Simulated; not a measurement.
**LaNi2Ge2: relaxing cell and atoms, phonons and elastic constants**

The task, for LaNi2Ge2: 4 runs in a chain (relaxing cell and atoms, phonons and elastic constants).

Computed with an electronic-structure code (DFT r2SCAN, scalar-relativistic, plane waves, PAW, unless a step's input says otherwise).

1 further run of the same task is left out (it didn't finish).

**What was measured.**

From “Structural, Thermal, Magnetic and Electronic Transport Properties of the LaNi2(Ge1-xPx)2 System”, 2011, arxiv:1112.1864, for a ceramic of LaNi2Ge2: debye temperature 297 ± 2 K; lattice constant a 4.18586 ± 0.00004 Å at 300 K; lattice constant c 9.9042 ± 0.0001 Å at 300 K.

The runs below are set against these values where they give the same quantity.

**1. The structure to begin with**

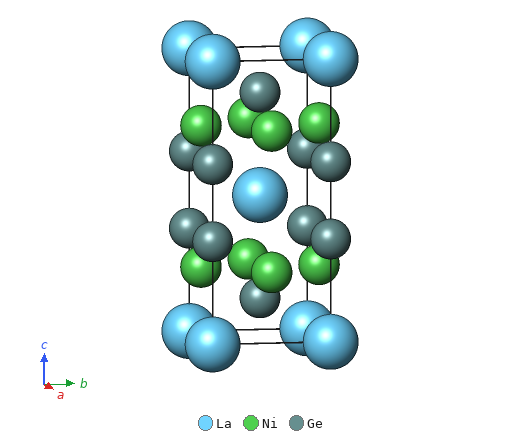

Start, viewed slightly off an axis; lanthanum blue, nickel green, germanium teal. Atoms on the faces are drawn again on the opposite ones. The cell drawn here is the conventional one.

Structure file:

```
La Ni Ge
1.0
    -2.09181    2.09181    4.95046
     2.09181   -2.09181    4.95046
     2.09181    2.09181   -4.95046
La Ni Ge
1 2 2
Direct
  0.00000 0.00000 0.00000
  0.75000 0.25000 0.50000
  0.25000 0.75000 0.50000
  0.36360 0.36360 0.00000
  0.63640 0.63640 0.00000
```

**2. Relaxing cell and atoms: LaNi2Ge2, no spin**

File input.yaml:

```yaml
crystal:
  lattice:
    - [-2.091806, 2.091806, 4.950458]
    - [2.091806, -2.091806, 4.950458]
    - [2.091806, 2.091806, -4.950458]
  atoms:
    - { symbol: La, position: [0.0, 0.0, 0.0] }
    - { symbol: Ni, position: [0.75, 0.25, 0.5] }
    - { symbol: Ni, position: [0.25, 0.75, 0.5] }
    - { symbol: Ge, position: [0.363595, 0.363595, 0.0] }
    - { symbol: Ge, position: [0.636405, 0.636405, 0.0] }
scf:
  occupations: { method: fermi_dirac, width: 0.05 }
output:
  forces: true
  stress: true
  eigenvalues: true
  write_density: true
  write_potential: true
  elf: true
  volumetric_format: npy
hamiltonian:
  xc: r2scan
relax:
  f_tol: 0.0005
  max_steps: 60
  cell: { stress_tol: 0.01 }
kpoints:
  mp_grid: { grid: [14, 14, 14] }
```

Started as:

```bash
> dft run input.yaml --threads 8 --pin off --max-ram 16384MiB --backend cpu --events-out ev --progress --plain --runs-dir out
```

Output:

```text
Warning: RAYON_NUM_THREADS=8 ignored (pool sized by the plan → 8); use --threads N
Engine: dft, x86_64-unknown-linux-gnu
Pseudopotentials: kind: paw
Pseudopotential: La, paw, valence charge 11, recommended cutoff 500 eV (meta_gga), La.paw
Pseudopotential: Ni, paw, valence charge 18, recommended cutoff 500 eV (meta_gga), Ni.paw
Pseudopotential: Ge, paw, valence charge 14, recommended cutoff 500 eV (meta_gga), Ge.paw
Functional definition: r2SCAN
  parameter k0 = 0.174
  parameter k1 = 0.065
  parameter a1 = 4.9479
  exchange = r2scan_x(k0 = k0, k1 = k1, a1 = a1)
  correlation = r2scan_c
Crystal: 5 atoms, lattice volume = 86.646 Å³
Basis set: ecut = 500 eV, 2211 PW (Γ), exchange–correlation on 180×180×180 points (64 copies of the dense FFT grid, shifted against one another)
Bands: 45, of which v1, the nominal top of the filled ones, is band 38 counted from 1 (37 counted from 0)
Symmetry: 16 space group operations
Space group: I4/mmm (ITA 139), of the structure as read, at distance tolerance 4.4e-5 Å
k-points: 244 of 2744
Non-local potential: La, projectors of the file, l = 0: 3, l = 1: 2, l = 2: 2, l = 3: 3
Non-local potential: Ni, projectors of the file, l = 0: 3, l = 1: 2, l = 2: 3, l = 3: 1
Non-local potential: Ge, projectors of the file, l = 0: 2, l = 1: 2, l = 2: 3, l = 3: 1
PAW form: soft (Blöchl's): semilocal exchange-correlation on the pseudo side does not see the compensation charge
PAW frozen core: La, regenerated for the run's functional (the file was generated under x = pbe(κ = 0.804, μ = 0.2195149727645171), c = pbe(β = 0.06672455060314922))
PAW frozen core: Ni, regenerated for the run's functional (the file was generated under x = pbe(κ = 0.804, μ = 0.2195149727645171), c = pbe(β = 0.06672455060314922))
PAW frozen core: Ge, regenerated for the run's functional (the file was generated under x = pbe(κ = 0.804, μ = 0.2195149727645171), c = pbe(β = 0.06672455060314922))
PAW one-centre angular grid: La, 974 points (default); XC on 160 Gauss nodes
PAW one-centre angular grid: Ni, 590 points (default); XC on 160 Gauss nodes
PAW one-centre angular grid: Ge, 590 points (default); XC on 160 Gauss nodes
Initial density: superposition of atomic densities (neutral atoms: chi_scale 0, normalization atom), corrected by the library's trained network
Initial wavefunctions: pseudopotential atomic-orbital guess
Functional: x = r2scan, c = r2scan; τ floored in thin density (d = 2e-4 eV/Å³)
SCF iter   1: F=—  HF=-26564.516004 eV  |F-HF|=—  |Δ(HF+E_count)|=         —  Δρ=3.58e-2  dr2=1.14e0  dr2_τ=1.07e-1  ethr=1.77e-3  ⟨swp⟩=6.0  Hψ=38805  notcnv=0  defer=28
preconditioner: auto → Kerker (q_TF=auto, 2.663 Å⁻¹)  [metal: Δε(μ)=0.012 eV  Ē_g=14.911 eV  σ=0.050 eV  W_gap=0.06  n_scr=32 (ndim 8)  ℏωp=30.1 eV  f_vac=0.000  D(μ)=3.57/eV (n_scr^D=32)]
SCF iter   2: F=—  HF=-26564.734164 eV  |F-HF|=—  |Δ(HF+E_count)|=   2.18e-1  Δρ=4.62e-2  dr2=1.18e0  dr2_τ=8.37e-3  ethr=1.52e-3  ⟨swp⟩=3.0  Hψ=18508  notcnv=0  defer=461
SCF iter   3: F=—  HF=-26564.604531 eV  |F-HF|=—  |Δ(HF+E_count)|=   1.30e-1  Δρ=5.22e-3  dr2=5.74e-2  dr2_τ=2.44e-4  ethr=1.52e-3  ⟨swp⟩=2.3  Hψ=14686  notcnv=0  defer=461
SCF iter   4: F=—  HF=-26564.588902 eV  |F-HF|=—  |Δ(HF+E_count)|=   1.56e-2  Δρ=7.83e-3  dr2=3.42e-2  dr2_τ=3.49e-4  ethr=7.65e-5  ⟨swp⟩=3.0  Hψ=21221  notcnv=0  defer=452
SCF iter   5: F=—  HF=-26564.588043 eV  |F-HF|=—  |Δ(HF+E_count)|=   8.59e-4  Δρ=1.42e-3  dr2=2.69e-3  dr2_τ=1.18e-5  ethr=4.56e-5  ⟨swp⟩=2.1  Hψ=15878  notcnv=0  defer=451
SCF iter   6: F=—  HF=-26564.587712 eV  |F-HF|=—  |Δ(HF+E_count)|=   3.31e-4  Δρ=1.63e-3  dr2=1.84e-3  dr2_τ=7.71e-6  ethr=3.58e-6  ⟨swp⟩=2.0  Hψ=19841  notcnv=0  defer=451
SCF iter   7: F=—  HF=-26564.587669 eV  |F-HF|=—  |Δ(HF+E_count)|=   4.36e-5  Δρ=4.62e-4  dr2=1.53e-4  dr2_τ=8.65e-7  ethr=2.46e-6  ⟨swp⟩=1.7  Hψ=10985  notcnv=0  defer=451
SCF iter   8: F=—  HF=-26564.587663 eV  |F-HF|=—  |Δ(HF+E_count)|=   6.09e-6  Δρ=2.43e-5  dr2=6.24e-7  dr2_τ=1.37e-8  ethr=2.04e-7  ⟨swp⟩=2.0  Hψ=14856  notcnv=0  defer=451
SCF iter   9: F=—  HF=-26564.587707 eV  |F-HF|=—  |Δ(HF+E_count)|=   4.46e-5  Δρ=5.79e-5  dr2=2.41e-6  dr2_τ=1.10e-8  ethr=1.33e-10  ⟨swp⟩=15.6  Hψ=105997  notcnv=0
SCF iter  10: F=-26564.587707 eV  HF=-26564.587707 eV  |F-HF|=6.42e-9  |Δ(HF+E_count)|=   2.15e-7  Δρ=4.39e-6  dr2=1.48e-8  dr2_τ=1.15e-10  ethr=1.33e-10  ⟨swp⟩=7.9  Hψ=80126  notcnv=0
SCF 1 converged in 10 iterations: F = -26564.587707 eV  dr2 = 1.48e-8
relax step   1: F+E_penalty+E_count = -26564.58770703 eV  Δ(F+E_penalty+E_count) = +0.000e0 eV  max|allowed force component| = 1.579e-3 eV/Å  Δτ_max = 0.0000 Å  P = +0.025 GPa  Ω = 86.646 Å³  (10 SCF iters, dr2 threshold 1.00e-7 eV, accepted)
Crystal: 5 atoms, lattice volume = 86.677 Å³
Initial density: handed on by an earlier stage of this run
Initial wavefunctions: those handed on with the density
iter 1 solved again at ethr=5.41e-8 eV; its pass at ethr=3.10e-3 eV (dr2=4.06e-5 eV) is discarded
SCF iter   1: F=—  HF=-26564.587643 eV  |F-HF|=—  |Δ(HF+E_count)|=         —  Δρ=1.74e-4  dr2=3.72e-5  dr2_τ=2.64e-5  ethr=5.41e-8  ⟨swp⟩=2.0  Hψ=50134  notcnv=0
preconditioner: auto → Kerker (q_TF=auto, 2.663 Å⁻¹)  [metal: Δε(μ)=0.005 eV  Ē_g=14.390 eV  σ=0.050 eV  W_gap=0.02  n_scr=32 (ndim 8)  ℏωp=30.1 eV  f_vac=0.000  D(μ)=3.91/eV (n_scr^D=32)]
SCF iter   2: F=—  HF=-26564.587692 eV  |F-HF|=—  |Δ(HF+E_count)|=   4.82e-5  Δρ=2.11e-4  dr2=2.26e-5  dr2_τ=1.92e-7  ethr=4.96e-8  ⟨swp⟩=2.0  Hψ=15290  notcnv=0
SCF iter   3: F=—  HF=-26564.587728 eV  |F-HF|=—  |Δ(HF+E_count)|=   3.64e-5  Δρ=8.38e-5  dr2=9.57e-6  dr2_τ=3.37e-8  ethr=3.02e-8  ⟨swp⟩=2.0  Hψ=14686  notcnv=0
SCF iter   4: F=—  HF=-26564.587727 eV  |F-HF|=—  |Δ(HF+E_count)|=   7.06e-7  Δρ=2.42e-5  dr2=1.19e-6  dr2_τ=1.10e-8  ethr=1.28e-8  ⟨swp⟩=1.9  Hψ=14567  notcnv=0
SCF iter   5: F=—  HF=-26564.587727 eV  |F-HF|=—  |Δ(HF+E_count)|=   1.33e-7  Δρ=2.19e-5  dr2=3.79e-7  dr2_τ=2.20e-9  ethr=1.59e-9  ⟨swp⟩=2.0  Hψ=16133  notcnv=0
SCF iter   6: F=—  HF=-26564.587727 eV  |F-HF|=—  |Δ(HF+E_count)|=   3.26e-8  Δρ=5.67e-6  dr2=3.77e-8  dr2_τ=1.82e-10  ethr=5.05e-10  ⟨swp⟩=2.0  Hψ=15109  notcnv=0
SCF iter   7: F=-26564.587727 eV  HF=-26564.587727 eV  |F-HF|=2.20e-9  |Δ(HF+E_count)|=   2.58e-9  Δρ=2.21e-6  dr2=3.90e-9  dr2_τ=3.77e-11  ethr=4.22e-11  ⟨swp⟩=7.8  Hψ=68345  notcnv=0
SCF 2 converged in 7 iterations: F = -26564.587727 eV  dr2 = 3.90e-9
relax step   2: F+E_penalty+E_count = -26564.58772715 eV  Δ(F+E_penalty+E_count) = -2.012e-5 eV  max|allowed force component| = 1.471e-3 eV/Å  Δτ_max = 0.0002 Å  P = -0.009 GPa  Ω = 86.677 Å³  energy of the carried Pulay correction = -1.930e-5 eV  (7 SCF iters, dr2 threshold 3.16e-8 eV, accepted)
Crystal: 5 atoms, lattice volume = 86.674 Å³
iter 1 solved again at ethr=8.44e-9 eV; its pass at ethr=3.10e-3 eV (dr2=6.33e-6 eV) is discarded
SCF iter   1: F=—  HF=-26564.587728 eV  |F-HF|=—  |Δ(HF+E_count)|=         —  Δρ=7.84e-5  dr2=6.03e-6  dr2_τ=2.57e-6  ethr=8.44e-9  ⟨swp⟩=2.0  Hψ=49440  notcnv=0
preconditioner: auto → Kerker (q_TF=auto, 2.663 Å⁻¹)  [metal: Δε(μ)=0.005 eV  Ē_g=14.391 eV  σ=0.050 eV  W_gap=0.02  n_scr=32 (ndim 8)  ℏωp=30.1 eV  f_vac=0.000  D(μ)=3.91/eV (n_scr^D=32)]
SCF iter   2: F=—  HF=-26564.587732 eV  |F-HF|=—  |Δ(HF+E_count)|=   4.35e-6  Δρ=1.12e-4  dr2=6.83e-6  dr2_τ=4.18e-8  ethr=8.04e-9  ⟨swp⟩=2.0  Hψ=16173  notcnv=0
SCF iter   3: F=—  HF=-26564.587732 eV  |F-HF|=—  |Δ(HF+E_count)|=   7.19e-7  Δρ=2.28e-5  dr2=8.63e-7  dr2_τ=3.47e-9  ethr=8.04e-9  ⟨swp⟩=2.0  Hψ=13893  notcnv=0
SCF iter   4: F=—  HF=-26564.587732 eV  |F-HF|=—  |Δ(HF+E_count)|=   7.82e-8  Δρ=9.28e-6  dr2=1.07e-7  dr2_τ=1.60e-9  ethr=1.15e-9  ⟨swp⟩=2.0  Hψ=15455  notcnv=0
SCF iter   5: F=—  HF=-26564.587732 eV  |F-HF|=—  |Δ(HF+E_count)|=   6.88e-9  Δρ=7.56e-6  dr2=4.21e-8  dr2_τ=3.03e-10  ethr=1.42e-10  ⟨swp⟩=2.0  Hψ=15378  notcnv=0
SCF iter   6: F=—  HF=-26564.587732 eV  |F-HF|=—  |Δ(HF+E_count)|=   1.87e-9  Δρ=2.97e-6  dr2=6.54e-9  dr2_τ=3.52e-11  ethr=5.61e-11  ⟨swp⟩=2.0  Hψ=14994  notcnv=0
SCF iter   7: F=-26564.587732 eV  HF=-26564.587732 eV  |F-HF|=4.33e-10  |Δ(HF+E_count)|=  4.47e-10  Δρ=9.43e-7  dr2=6.07e-10  dr2_τ=4.43e-12  ethr=1.51e-12  ⟨swp⟩=5.6  Hψ=65497  notcnv=0
SCF 3 converged in 7 iterations: F = -26564.587732 eV  dr2 = 6.07e-10
relax step   3: F+E_penalty+E_count = -26564.58773152 eV  Δ(F+E_penalty+E_count) = -4.377e-6 eV  max|allowed force component| = 1.600e-3 eV/Å  Δτ_max = 0.0000 Å  P = -0.002 GPa  Ω = 86.674 Å³  energy of the carried Pulay correction = -1.775e-5 eV  (7 SCF iters, dr2 threshold 1.13e-9 eV, accepted)
[... 12 lines left out ...]
relax step   4: F+E_penalty+E_count = -26564.58772235 eV  Δ(F+E_penalty+E_count) = +9.171e-6 eV  max|allowed force component| = 5.042e-3 eV/Å  Δτ_max = 0.0008 Å  P = -0.002 GPa  Ω = 86.684 Å³  energy of the carried Pulay correction = -2.406e-5 eV  (8 SCF iters, dr2 threshold 1.60e-10 eV, rejected (line search))
[... 13 lines left out ...]
relax step   5: F+E_penalty+E_count = -26564.58773184 eV  Δ(F+E_penalty+E_count) = -3.163e-7 eV  max|allowed force component| = 4.739e-5 eV/Å  Δτ_max = 0.0002 Å  P = +0.001 GPa  Ω = 86.674 Å³  energy of the carried Pulay correction = -1.772e-5 eV  (10 SCF iters, accepted)
Initial wavefunctions: pseudopotential atomic-orbital guess (no wavefunctions were taken with the density)
iter 1 solved again at ethr=1.72e-7 eV; its pass at ethr=3.10e-3 eV (dr2=1.29e-4 eV) is discarded
SCF iter   1: F=—  HF=-26564.587680 eV  |F-HF|=—  |Δ(HF+E_count)|=         —  Δρ=5.31e-5  dr2=4.35e-8  dr2_τ=4.65e-9  ethr=1.72e-7  ⟨swp⟩=3.2  Hψ=69222  notcnv=0
eigensolver tolerance schedule: the retry pair's looser diagonalisation over-reported the residual by 2966.98 of it (diagonalisation noise at 0.20 of the residual, at the tolerance the schedule requests for it); recorded, not acted on — ethr = c·dr2/N_el stays at c = 1.0e-1
SCF iter   2: F=—  HF=-26564.587741 eV  |F-HF|=—  |Δ(HF+E_count)|=   6.15e-5  Δρ=2.70e-5  dr2=1.37e-8  dr2_τ=1.38e-7  ethr=5.80e-11  ⟨swp⟩=3.0  Hψ=23858  notcnv=0
SCF iter   3: F=—  HF=-26564.587749 eV  |F-HF|=—  |Δ(HF+E_count)|=   7.69e-6  Δρ=1.02e-5  dr2=6.42e-8  dr2_τ=8.41e-10  ethr=1.83e-11  ⟨swp⟩=2.0  Hψ=19859  notcnv=0  recentre
SCF iter   4: F=—  HF=-26564.587749 eV  |F-HF|=—  |Δ(HF+E_count)|=   2.14e-8  Δρ=5.59e-7  dr2=5.54e-11  dr2_τ=4.53e-11  ethr=1.83e-11  ⟨swp⟩=2.5  Hψ=17955  notcnv=0
SCF iter   5: F=—  HF=-26564.587749 eV  |F-HF|=—  |Δ(HF+E_count)|=   1.53e-9  Δρ=4.33e-7  dr2=7.53e-11  dr2_τ=8.50e-12  ethr=1.00e-12  ⟨swp⟩=2.0  Hψ=16725  notcnv=0
SCF iter   6: F=—  HF=-26564.587749 eV  |F-HF|=—  |Δ(HF+E_count)|=  5.75e-10  Δρ=1.66e-7  dr2=1.65e-11  dr2_τ=8.40e-13  ethr=1.00e-12  ⟨swp⟩=2.0  Hψ=14261  notcnv=0
SCF iter   7: F=—  HF=-26564.587749 eV  |F-HF|=—  |Δ(HF+E_count)|=  2.18e-11  Δρ=1.05e-7  dr2=8.51e-12  dr2_τ=1.30e-13  ethr=1.00e-12  ⟨swp⟩=1.0  Hψ=10980  notcnv=0
SCF iter   8: F=—  HF=-26564.587749 eV  |F-HF|=—  |Δ(HF+E_count)|=  7.28e-12  Δρ=5.43e-8  dr2=2.37e-12  dr2_τ=1.26e-14  ethr=1.00e-12  ⟨swp⟩=1.0  Hψ=10982  notcnv=0
SCF iter   9: F=-26564.587749 eV  HF=-26564.587749 eV  |F-HF|=0.00e0  |Δ(HF+E_count)|=  7.28e-12  Δρ=1.03e-8  dr2=1.10e-13  dr2_τ=3.73e-15  ethr=1.00e-12  ⟨swp⟩=5.0  Hψ=41801  notcnv=0
SCF 6 converged in 9 iterations: F = -26564.587749 eV  dr2 = 1.10e-13
relax step   6: F+E_penalty+E_count = -26564.58774880 eV  Δ(F+E_penalty+E_count) = -1.696e-5 eV  max|allowed force component| = 4.925e-5 eV/Å  Δτ_max = 0.0000 Å  P = +0.001 GPa  Ω = 86.674 Å³  stress off target by 2.77e-3 GPa  SCF on the basis re-selected at this cell (its energy is not comparable with the rows above)  (9 SCF iters)
basis re-selected at this cell: Δ(F+E_penalty+E_count) = -1.696e-5 eV, ΔP = +0.000 GPa vs the last step (what re-selecting the basis moved, of the pressure what is left beyond the Pulay correction that the steps carried, after the strain that the cell walked since its last selection, with what the two solves' SCF thresholds leave and, on support functions, any second-order correction that the steps lacked; it is no measure of the basis error at this ecutwfc). This SCF's stress stands 2.77e-3 GPa from its target on what of the cell is left free (relax.cell.stress_tol is 1.00e-2 GPa) and its largest allowed force component is 4.92e-5 eV/Å (relax.f_tol is 5.00e-4 eV/Å): within both
SCF converged after 9 iterations
Free energy (F): -26564.587749 eV
Harris-Foulkes:  -26564.587749 eV  (|F-HF|=0.00e0)
Internal energy: -26564.555454 eV  (E = F + TS)
E sigma→0 (E₀):  -26564.571602 eV
Entropy (-TS):   -0.032294 eV (-6.459 meV/atom)
Fermi energy:    13.947630 eV
--- Per-component energies (eV) ---
  E_band       = -925.349552
  E_kinetic    = 985.714332
  E_local      = -14177.111683  (includes V_loc(G=0)·N_el)
  E_nonlocal   = 2221.911228
  E_hartree    = 6197.184746
  E_xc         = -430.024324
  E_vxc        = -533.313827  (∫ρ·V_xc dr)
  E_paw        = -12802.222743  (= ΣΔE_a)
  E_vpaw       = -1850.336823  (= ΣTr[D̂ρ^β])
  E_aug_tail   = 0.000496  (compensation charges beyond the density's cutoff)
  E_vtau       = 33.417246  (kinetic-family band-sum trace: ∫τ·v_τ [+ j·A + Jᵃ·Aᵃ] dr)
  E_ewald      = -8557.304351
  E_core_change = -2.703156  (= ΣΔE_core)
  E_smearing   = -0.032294  (= −TS)
  E_closure    = 0.000000  (closes the sum)
  Σ components = -26564.587749   (vs F -26564.587749, Δ=0.00e0)
--- Forces (eV/Å), atoms counted from 1 ---
  atom   1  La    -0.00000000     0.00000000     0.00000000
  atom   2  Ni    -0.00000000     0.00000000     0.00000000
  atom   3  Ni     0.00000000    -0.00000000     0.00000000
  atom   4  Ge     0.00000000    -0.00000000     0.00004925
  atom   5  Ge     0.00000000     0.00000000    -0.00004925
  max |Σ_I F_I| component: 6.94e-18 eV/Å
--- Stress (GPa, compression-positive) ---
        0.000475       0.000000       0.000000
        0.000000       0.000475      -0.000000
       -0.000000       0.000000       0.002768
  P = ⅓ Tr σ = 0.0012 GPa (0.012 kbar)
--- Band table (eV; the first three rows and the last of 244) ---
  k-point 0: bands = ["-92.6995", "-92.6974", "-51.6417", "-51.6387", "-51.6371", "-51.6371", "-51.6212", "-51.6212", "-19.4568", "-10.8036", "-10.7568", "-10.7568", "-10.7199", "-10.7199", "-10.6982", "-10.6971", "-10.6956", "-10.6840", "-10.6679", "-2.8493", "-2.6899", "-2.6899", "2.5454", "6.3319", "8.6525", "10.9589", "10.9589", "11.3191", "11.5361", "11.5361", "11.9496", "12.2856", "12.6097", "12.6097", "12.6573", "12.6963", "13.1326", "13.6442", "15.4822", "15.4822", "16.0348", "16.7958", "16.9141", "16.9188", "16.9188"]
  k-point 1: bands = ["-92.6994", "-92.6975", "-51.6416", "-51.6388", "-51.6372", "-51.6363", "-51.6221", "-51.6211", "-19.4545", "-10.8037", "-10.7573", "-10.7570", "-10.7202", "-10.7196", "-10.6980", "-10.6966", "-10.6953", "-10.6840", "-10.6682", "-2.8446", "-2.7209", "-2.7051", "2.6540", "6.2883", "8.7361", "10.8006", "10.9805", "11.2659", "11.3755", "11.4872", "12.1150", "12.2807", "12.5329", "12.6157", "12.6192", "12.6867", "13.2369", "13.6217", "15.0789", "15.6372", "16.2097", "16.7951", "16.9089", "16.9108", "16.9127"]
  k-point 2: bands = ["-92.6993", "-92.6976", "-51.6414", "-51.6390", "-51.6374", "-51.6339", "-51.6245", "-51.6209", "-19.4483", "-10.8039", "-10.7587", "-10.7575", "-10.7209", "-10.7188", "-10.6973", "-10.6954", "-10.6944", "-10.6838", "-10.6691", "-2.8318", "-2.7976", "-2.7473", "2.9489", "6.1843", "8.9229", "10.4721", "10.6533", "11.0456", "11.4540", "11.4684", "12.2743", "12.3515", "12.4394", "12.5178", "12.6406", "12.6908", "13.3489", "13.5955", "14.4521", "15.9943", "16.5271", "16.7887", "16.8781", "16.8834", "16.8921"]
  k-point 243: bands = ["-92.6995", "-92.6974", "-51.6417", "-51.6387", "-51.6371", "-51.6371", "-51.6212", "-51.6212", "-19.4547", "-10.8083", "-10.7652", "-10.7652", "-10.7110", "-10.7110", "-10.7032", "-10.6921", "-10.6888", "-10.6782", "-10.6737", "-3.0019", "-2.6946", "-2.6946", "4.0892", "4.1088", "9.8520", "10.7975", "10.7975", "11.3413", "11.4208", "11.4208", "11.5227", "11.6004", "12.6575", "13.1168", "13.1168", "13.1326", "14.4143", "15.1461", "16.0910", "16.3126", "16.5773", "16.5773", "16.8301", "16.8800", "16.8800"]
--- Relaxed structure (5 steps of the walk, 4 accepted, 1 SCFs on fresh bases) ---
  F+E_penalty+E_count = -26564.58774880 eV   max|allowed force component| = 4.925e-5 eV/Å   (the final SCF, on the basis selected at the relaxed cell)
  cell:  # Å, volume = 86.6743 Å³
    - [-2.090847200348667, 2.090847200348667, 4.956620854047937]
    - [2.090847200348667, -2.090847200348667, 4.956620854047937]
    - [2.090847200348667, 2.090847200348667, -4.956620854047937]
  atoms:
    - { symbol: La, position: [-1.9163416817692904e-21, -1.916341681769263e-21, -2.733334029254912e-36] }
    - { symbol: Ni, position: [0.75, 0.25, 0.5] }
    - { symbol: Ni, position: [0.25, 0.75, 0.5] }
    - { symbol: Ge, position: [0.3635991338384919, 0.3635991338384919, 2.4767581397500915e-35] }
    - { symbol: Ge, position: [0.636400866161508, 0.636400866161508, 1.590005417985113e-35] }
```

Wall time 2.4 min (8 threads of Intel Xeon Platinum 8259CL at 2.50GHz (Skylake/Cascade Lake), shared host); peak memory 1.7 GiB.

Step by step:

| step | E - E(step 1) (eV/cell) | largest force component (eV/Å) | pressure (GPa) | volume (Å³) |
| --- | --- | --- | --- | --- |
| 1 | 0.0000 | 0.0016 | 0.03 | 86.65 |
| 2 | 0.0000 | 0.0015 | -0.01 | 86.68 |
| 3 | 0.0000 | 0.0016 | 0.00 | 86.67 |
| 4 | 0.0000 | 0.0050 | 0.00 | 86.68 |
| 5 | 0.0000 | 0.0000 | 0.00 | 86.67 |
| 6 | 0.0000 | 0.0000 | 0.00 | 86.67 |

Step 1 is the start. Step 6 repeats the geometry before it on a plane-wave basis chosen anew for that cell, so its energy need not be comparable with the rows above. Step 4 was tried and not accepted.

Lengths and angles in the start's conventional setting:

|  | before | after | change |
| --- | --- | --- | --- |
| a (Å) | 4.184 | 4.182 | 0.0 % |
| b (Å) | 4.184 | 4.182 | 0.0 % |
| c (Å) | 9.901 | 9.913 | +0.1 % |
| volume (Å³/atom) | 17.33 | 17.33 | 0.0 % |
| shortest distance (Å) | 2.375 | 2.375 | 0.0 % |
| space group (0.01 Å) | I4/mmm | I4/mmm | same |

The run keeps the 16 symmetry operations of the start, so it could not have lowered the symmetry.

(Continued in part 2 of 3.)
